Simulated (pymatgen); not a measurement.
# Which form of CsAlF₄?

CsAlF₄ is shown here in two structures: hexagonal P6̄2m with a = 9.500 Å and c = 3.713 Å, and tetragonal I4̄c2 with a = 11.810 Å and c = 13.374 Å. Both are simulations from the crystal structure: Co Kα radiation (1.7903 Å), from 0° to 35°, kinematic theory, the atoms at rest. Lines under 1 % of the strongest are left out.

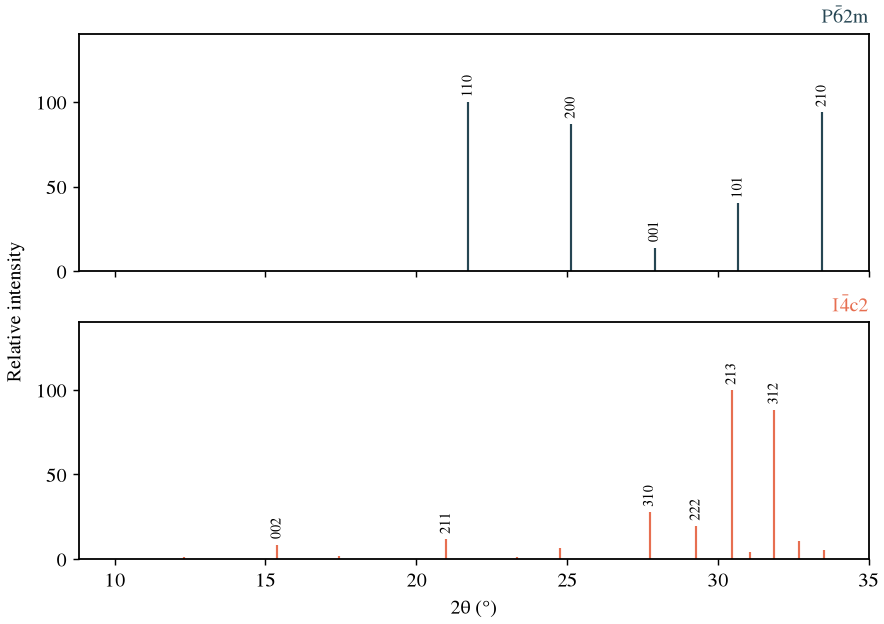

A line at 21.72° (100 %) points to P6̄2m: I4̄c2 has none within 0.6° of it. A line at 31.87° (88 %) points to I4̄c2: P6̄2m has none within 0.6° of it. The P6̄2m form takes 16.1 Å³ an atom, the I4̄c2 form 15.5 Å³. The simulation doesn't tell which of the two is stable.

Measured cost of the runs behind these results (pymatgen, X-ray powder pattern, CsAlF4): 2 runs, 1.3 to 1.4 s each, on 1 thread of Arm Neoverse V1, shared host.
